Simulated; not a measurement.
## Optical spectrum of TiSe2 (model structure), level by level

How far do the settings move the optical read-outs of TiSe2 (model structure)? The structure is a model built here, which may or may not match a known phase.

Main program and level: unnamed code; DFT, PBE, plane-wave PAW, default files, scalar-relativistic, independent-particle optical response without local fields.

### 1. The starting structure

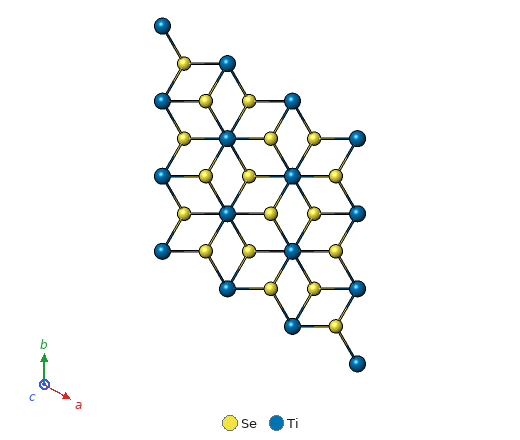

The cell as given, from above (selenium yellow, titanium blue). 3×3×1 cells are drawn. Some periodic images of atoms are drawn too.

The cell holds 3 atoms: 2 Se and 1 Ti. Its edges and angles: a = 3.676 Å, b = 3.676 Å, c = 29.815 Å, α = 90.0°, β = 90.0°, γ = 120.0°. All S replaced by Se in a single layer of TiS2. Vacuum lies along c. The height across the vacuum is the one that the program set for its solve, not the one typed.

### 2. Relaxation

Spectra hang on bond lengths, so the cell is first brought to its minimum.

This step: DFT, PBE, plane-wave PAW, default files, scalar-relativistic, relaxation.

The input, input.yaml:

```yaml
crystal:
  lattice:
    - [3.67572825, 0.0, 0.0]
    - [-1.83786413, 3.18327404, 0.0]
    - [0.0, 0.0, 18.80316428]
  atoms:
    - { symbol: Se, position: [0.66666667, 0.33333333, 0.57997908] }
    - { symbol: Se, position: [0.33333333, 0.66666667, 0.42002092] }
    - { symbol: Ti, position: [0.0, 0.0, 0.50009908] }
  periodic: [true, true, false]
kpoints:
  mp_grid: { grid: [7, 7, 1] }
scf:
  occupations: { method: fermi_dirac, width: 0.05 }
hamiltonian:
  xc: pbe
  pseudopotentials: { kind: paw }
output:
  forces: true
  stress: true
relax:
  f_tol: 0.02
  max_steps: 50
  cell: {}
```

Started as:

```console
> dft run input.yaml --threads 4 --pin off --max-ram 8192MiB --backend cpu --events-out ev --progress --plain --runs-dir out
```

Numbers of over 12 decimals in the logs are rounded to 6 here.

The program printed:

```text
[...]
F+E_penalty+E_count = -13441.19262614 eV   max|allowed force component| = 2.065e-3 eV/Å   (the final SCF, on the basis selected at the relaxed cell)
  cell:  # Å, volume = 323.0804 Å³
    - [3.537280, 2.7780200636362253e-9, 0]
    - [-1.768640, 3.063374, 0]
    - [0, 0, 29.815439]
  atoms:
    - { symbol: Se, position: [0.666667, 0.333333, 0.367344] }
    - { symbol: Se, position: [0.333333, 0.666667, 0.263350] }
    - { symbol: Ti, position: [0, 0, 0.315347] }
[key lines of the parts left out:]
SCF converged after 7 iterations
Free energy (F): -13441.192626 eV
Fermi energy:    -5.366615 eV
P = ½ c Tr σ = -0.0027 N/m
```

Wall time 10 s (4 threads of Arm Neoverse V1, shared host); peak memory 0.62 GiB.

With the open boundary the program solves in a cell lengthened to 29.8 Å along the normal; volumes below are of that cell.

Step by step:

```
step  energy less that of the first step (eV)  largest force component (eV/Å)  volume (Å³)
   1                                   0.0000                          0.0959       348.87
   2                                  -0.0768                          0.1292       327.53
   3                                  -0.0656                          0.4163       321.69
   4                                  -0.0808                          0.0135       324.43
   5                                  -0.0811                          0.0022       323.08
  6*                                  -0.0806                          0.0021       323.08
```

Relaxation steps marked * repeat the geometry before them on a plane-wave basis chosen anew for their cell, so energy and pressure can jump there. Relaxation step 3 was tried and not accepted.

The run keeps the 6 symmetry operations that it works with, so distortions that break them were not tested.

```
cell as run  before  after  change
      a (Å)   3.676  3.537  -3.8 %
      b (Å)   3.676  3.537  -3.8 %
```

The atoms that moved most (Å, along periodic axes as changes of fractional coordinates times the final cell, across vacuum about the mean position):

```
atom     dx     dy      dz  length
 Se1  0.000  0.000   0.047   0.047
 Se2  0.000  0.000  -0.046   0.046
```

Final coordinates:

```xyz
3
Lattice="3.5373 0.0000 0.0000 -1.7686 3.0634 0.0000 0.0000 0.0000 29.8154" Properties=species:S:1:pos:R:3
Se    1.7686    1.0211   10.9525
Se    0.0000    2.0422    7.8519
Ti    0.0000    0.0000    9.4022
```

The relaxation ends with a largest force component of 0.0021 eV/Å.

### 3. Spectrum

The spectrum is a sum over vertical transitions between filled and empty bands at the fixed density, so many empty bands are needed.

This step: DFT, PBE, plane-wave PAW, default files, scalar-relativistic, independent-particle optical response without local fields.

The input, input.yaml:

```yaml
crystal:
  lattice:
    - [3.5372797696, 2.8e-09, 0.0]
    - [-1.7686398872, 3.0633741394, 0.0]
    - [0.0, 0.0, 18.1]
  atoms:
    - { symbol: Se, position: [0.6666666667, 0.3333333333, 0.5856533118] }
    - { symbol: Se, position: [0.3333333333, 0.6666666667, 0.4143466882] }
    - { symbol: Ti, position: [0.0, 0.0, 0.4999995189] }
kpoints:
  mp_grid: { grid: [10, 10, 1] }
scf:
  occupations: { method: fermi_dirac, width: 0.05 }
hamiltonian:
  xc: pbe
  pseudopotentials: { kind: paw }
output:
  optics:
    e_range: [0, 15]
    de: 0.05
    sigma: 0.2
    drude_damping: 0.1
    nscf_kmesh: { grid: [24, 24, 1] }
    bands: { spectra_wanted_up_to: 15 }
```

The program printed:

```text
[...]
Crystal: 3 atoms, lattice volume = 196.132 Å³
Basis set: ecut = 420 eV, 3775 PW (Γ)
Bands: 27, of which v1, the nominal top of the filled ones, is band 22 counted from 1 (21 counted from 0)
[...]
k-points: 14 of 100
[...]
SCF 1 converged in 9 iterations: F = -13441.193327 eV  dr2 = 5.96e-12
[...]
SCF converged after 9 iterations
Free energy (F): -13441.193327 eV
[...]
Fermi energy:    -0.418929 eV
[...]
(head of the table of spectra)
# intraband_term = drude
# n_periodic_directions = 2
# eps1_interband_at_0(xx yy zz xy xz yz) = 19.027519 19.027519 3.838732 0.000000 -0.000000 -0.000000
# eps1_interband_at_0_completed(xx yy zz) = 19.043011 19.043011 3.853845
# k_sum = mesh_cells
# eps2_relative_error = 0.0006
# drude_weight_relative_error = 0.0046
# eps1_interband_at_0_relative_error = 0.0037
# f_sum_interband_n_eff(xx yy zz) = 19.242799 19.242799 19.652057
# f_sum_interband_n_eff_momentum_only(xx yy zz) = 16.965955 16.965955 17.347882
# fermi_ev = -0.371205
# fermi_mp_grid = 24 24 1
# fermi_mp_shift = 0 0 0
# occupation_method = fermi_dirac
# smearing_width_ev = 5e-2
# drude_damping_ev = 1e-1
# drude_plasma_energy_squared_ev2(xx yy zz xy xz yz) = 2.602040 2.602040 0.000000 0.000000 0.000000 0.000000
# drude_plasma_energy_ev(xx yy zz) = 1.613084 1.613084 0.000000
# f_sum_intraband_n_eff(xx yy zz) = 0.370124 0.370124 0.000000
# f_sum_n_eff(xx yy zz) = 19.612923 19.612923 19.652057 of n_electrons = 44.000000
```

Wall time 63 s (4 threads); peak memory 1.9 GiB.

Numbers from this step:

- strongest absorbance peak: 3.618 eV
- peak absorbance: 15.93 %
- bands summed: 72
- spectra valid up to: 21.73 eV
- program's estimate of the k-sum error in Im epsilon: 0.06 %
- electrons in the f-sum: 19.61

The absorbance of the free sheet, E ∥ x or y has structure finer than the step of the table below, so its rows give means over 1 eV, whole bins alone (the curve runs from 0.3 to 15 eV). Peaks (eV: height): 1.2: 14.7, 3.6: 15.9, 9.6: 14.8, 11.9: 10.3.

Absorbance of the free sheet, E ∥ x or y against photon energy; means over each step:

```
photon energy (eV)  absorbance of the free sheet, E ∥ x or y (%)
                 1                                          8.56
                 2                                          4.20
                 3                                          7.69
                 4                                          13.0
                 5                                          9.85
                 6                                          4.34
                 7                                          4.73
                 8                                          8.47
                 9                                          12.1
                10                                          13.1
                11                                          9.68
                12                                          8.87
                13                                          6.63
                14                                          6.19
```

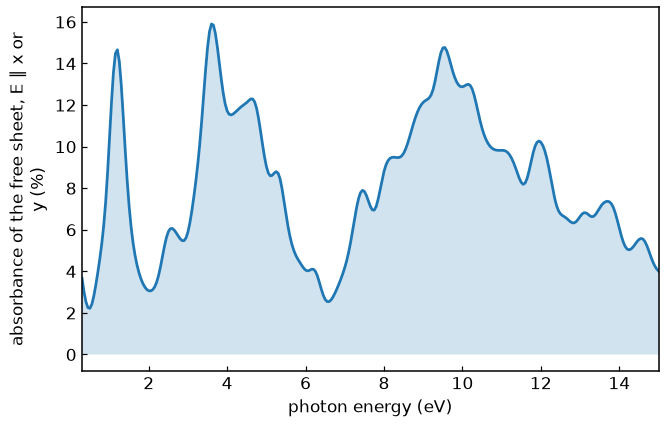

Absorbance of the free sheet, E ∥ x or y, plotted against photon energy.

### 4. Sum at the mesh points, 24×24×1

Without k·p interpolation the sum runs over the mesh points alone, as most programs do it; it is cheaper and noisier.

input.yaml, as its differences from that of step 3:

```diff
@@ -23,2 +23,3 @@
     nscf_kmesh: { grid: [24, 24, 1] }
+    kdotp_interpolation: "off"
     bands: { spectra_wanted_up_to: 15 }
```

The program printed:

```text
[...]
Crystal: 3 atoms, lattice volume = 196.132 Å³
Basis set: ecut = 420 eV, 3775 PW (Γ)
Bands: 27, of which v1, the nominal top of the filled ones, is band 22 counted from 1 (21 counted from 0)
[...]
k-points: 14 of 100
[...]
SCF 1 converged in 9 iterations: F = -13441.193327 eV  dr2 = 5.96e-12
[...]
SCF converged after 9 iterations
Free energy (F): -13441.193327 eV
[...]
Fermi energy:    -0.418929 eV
[...]
(head of the table of spectra)
# intraband_term = drude
# n_periodic_directions = 2
[...]
# eps1_interband_at_0_completed(xx yy zz) = 17.023759 17.023759 3.853983
# k_sum = mesh_points (output.optics.kdotp_interpolation: off)
# f_sum_interband_n_eff(xx yy zz) = 19.232711 19.232711 19.649596
# f_sum_interband_n_eff_momentum_only(xx yy zz) = 16.957980 16.957980 17.347178
# fermi_ev = -0.369019
# fermi_mp_grid = 24 24 1
# fermi_mp_shift = 0 0 0
# occupation_method = fermi_dirac
# smearing_width_ev = 5e-2
# intraband_participation_number = 39.768266 of 576 mesh points
# intraband_mesh_spread = 0.932030
# drude_damping_ev = 1e-1
[...]
# drude_plasma_energy_ev(xx yy zz) = 1.563904 1.563904 0.000000
# intraband_mesh_error_estimate(xx yy zz lowest highest) = -0.150176 -0.150176 none -0.150176 -0.150176
# f_sum_intraband_n_eff(xx yy zz) = 0.347899 0.347899 0.000000
# f_sum_n_eff(xx yy zz) = 19.580610 19.580610 19.649596 of n_electrons = 44.000000
```

Run time: 22 s. Hardware: 4 threads; peak memory 1.2 GiB.

Read-outs, printed or worked out from the files:

```
spectra valid up to    : 21.83 eV
electrons in the f-sum : 19.58
```

The sum runs over mesh points 0.09 Å⁻¹ apart with no interpolation, so peaks are partly noise of the mesh, and the Drude plasma energy, a sum over the Fermi surface, isn't converged.

The absorbance of the free sheet has structure finer than the step of the table below, so its rows give means over 1 eV, whole bins alone (the curve runs from 0.3 to 15 eV). Peaks (eV: height): base run 1.2: 14.7, 3.6: 15.9, 9.6: 14.8, 11.9: 10.3; sum at the mesh points, 24×24×1 1.2: 14.4, 3.6: 15.9, 9.5: 14.9, 11.9: 10.2.

The runs together. The absorbance of the free sheet by photon energy; means over each step:

```
photon energy (eV)  base run (%)  sum at the mesh points, 24×24×1 (%)
                 1          8.56                                 8.64
                 2          4.20                                 4.11
                 3          7.69                                 7.69
                 4          13.0                                 13.0
                 5          9.85                                 9.85
                 6          4.34                                 4.34
                 7          4.73                                 4.73
                 8          8.47                                 8.49
                 9          12.1                                 12.0
                10          13.1                                 13.1
                11          9.68                                 9.70
                12          8.87                                 8.87
                13          6.63                                 6.58
                14          6.19                                 6.21
```

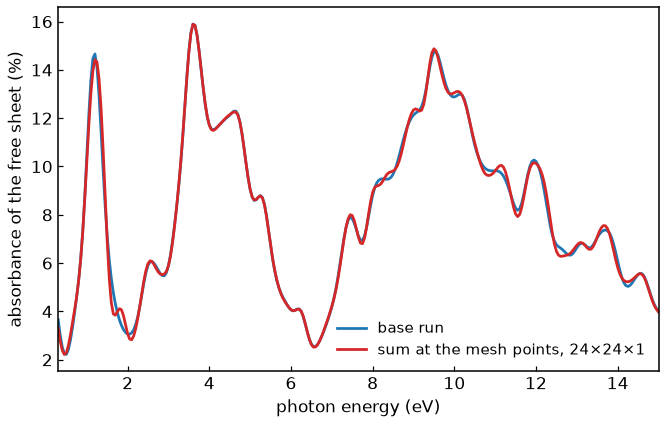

Absorbance of the free sheet against photon energy.

### 5. Norm-conserving files

The geometry of step 3 again, with the potentials and the cutoff changed.

Another family of potentials for the same physics.

This step: DFT, PBE, plane waves, norm-conserving files, scalar-relativistic, independent-particle optical response without local fields.

input.yaml, as its differences from that of step 4:

```diff
@@ -15,3 +15,3 @@
   xc: pbe
-  pseudopotentials: { kind: paw }
+  pseudopotentials: { kind: nc }
 output:
@@ -23,3 +23,2 @@
     nscf_kmesh: { grid: [24, 24, 1] }
-    kdotp_interpolation: "off"
     bands: { spectra_wanted_up_to: 15 }
```

The cutoff isn't typed and follows the default for these files.

The program printed:

```text
[...]
Crystal: 3 atoms, lattice volume = 196.132 Å³
Basis set: ecut = 1170.089609 eV, 17717 PW (Γ)
Bands: 27, of which v1, the nominal top of the filled ones, is band 22 counted from 1 (21 counted from 0)
[...]
k-points: 14 of 100
[...]
SCF 1 converged in 8 iterations: F = -8219.694948 eV  dr2 = 8.13e-9
[...]
SCF converged after 8 iterations
Free energy (F): -8219.694948 eV
[...]
Fermi energy:    -0.292085 eV
[...]
(head of the table of spectra)
# intraband_term = drude
# n_periodic_directions = 2
[...]
# eps1_interband_at_0_completed(xx yy zz) = 19.018353 19.018353 3.862040
# k_sum = mesh_cells
# eps2_relative_error = 0.0006
# drude_weight_relative_error = 0.0041
# eps1_interband_at_0_relative_error = 0.0037
# f_sum_interband_n_eff(xx yy zz) = 20.753509 20.753509 21.145254
# f_sum_interband_n_eff_momentum_only(xx yy zz) = 23.214718 23.214718 23.580983
# fermi_ev = -0.244431
# fermi_mp_grid = 24 24 1
# fermi_mp_shift = 0 0 0
# occupation_method = fermi_dirac
# smearing_width_ev = 5e-2
# drude_damping_ev = 1e-1
[...]
# drude_plasma_energy_ev(xx yy zz) = 1.610500 1.610500 0.000000
# f_sum_intraband_n_eff(xx yy zz) = 0.368939 0.368939 0.000000
# f_sum_n_eff(xx yy zz) = 21.122448 21.122448 21.145254 of n_electrons = 44.000000
```

Wall time 2.9 min (4 threads); peak memory 4.2 GiB; 11 min of CPU time.

Read-outs, printed or worked out from the files:

```
strongest absorbance peak : 3.617 eV
peak absorbance           : 15.83 %
bands summed              : 73
spectra valid up to       : 21.89 eV
electrons in the f-sum    : 21.12
```

The absorbance of the free sheet has structure finer than the step of the table below, so its rows give means over 1 eV, whole bins alone (the curve runs from 0.3 to 15 eV). Peaks (eV: height): base run 1.2: 14.7, 3.6: 15.9, 9.6: 14.8, 11.9: 10.3; norm-conserving files 1.2: 14.6, 3.6: 15.8, 9.6: 14.6, 11.9: 10.0.

The runs together. Absorbance of the free sheet against photon energy; means over each step:

```
photon energy (eV)  base run (%)  norm-conserving files (%)
                 1          8.56                       8.54
                 2          4.20                       4.21
                 3          7.69                       7.71
                 4          13.0                       13.0
                 5          9.85                       9.83
                 6          4.34                       4.35
                 7          4.73                       4.72
                 8          8.47                       8.45
                 9          12.1                       11.9
                10          13.1                       12.9
                11          9.68                       9.52
                12          8.87                       8.66
                13          6.63                       6.45
                14          6.19                       6.09
```

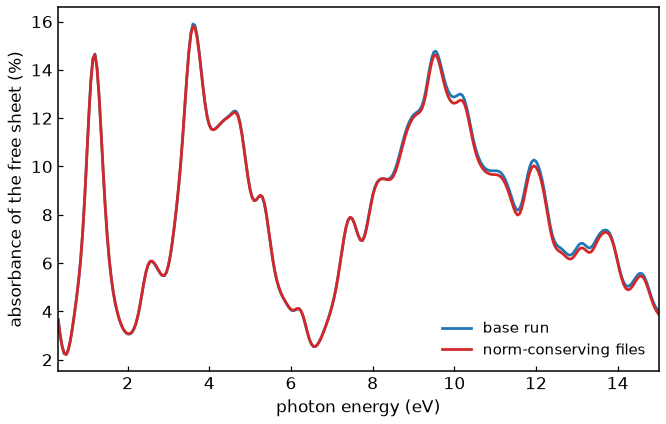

Absorbance of the free sheet, plotted against photon energy.

The strongest peak stays at 3.62 eV, at 2.7 times the base run's time.

### 6. Summary of results

```
strongest absorbance peak : 3.62 eV
peak absorbance           : 15.9 %
```

What this shows: In the base run the highest peak of the absorbance, the carriers’ rise at the lowest energies apart, is 15.9 % of normally incident light, at 3.62 eV (E ∥ x, up to 15 eV). The carriers' damping of 0.1 eV is typed, not computed; it shapes the response at the lowest energies. The run has no spin polarisation; magnetic order or correlation, untested here, could change the spectrum. In the base run the cell is 18.1 Å high, and the in-plane polarisability is (ε − 1) times that height over 4π; a run in another cell uses its own height. The Fermi-Dirac width of 0.05 eV acts as an electron temperature of 580 K in the carriers' term.

[Logs are printed without paths, hosts, clocks, repeated set-up lines and the standing remarks that a program may print on its own settings, such as how far it seeks lower states.]

[Hosts, paths, dates, database ids (printed as entryN), source tags and the programs' standing remarks are cut or masked in the printed files.]
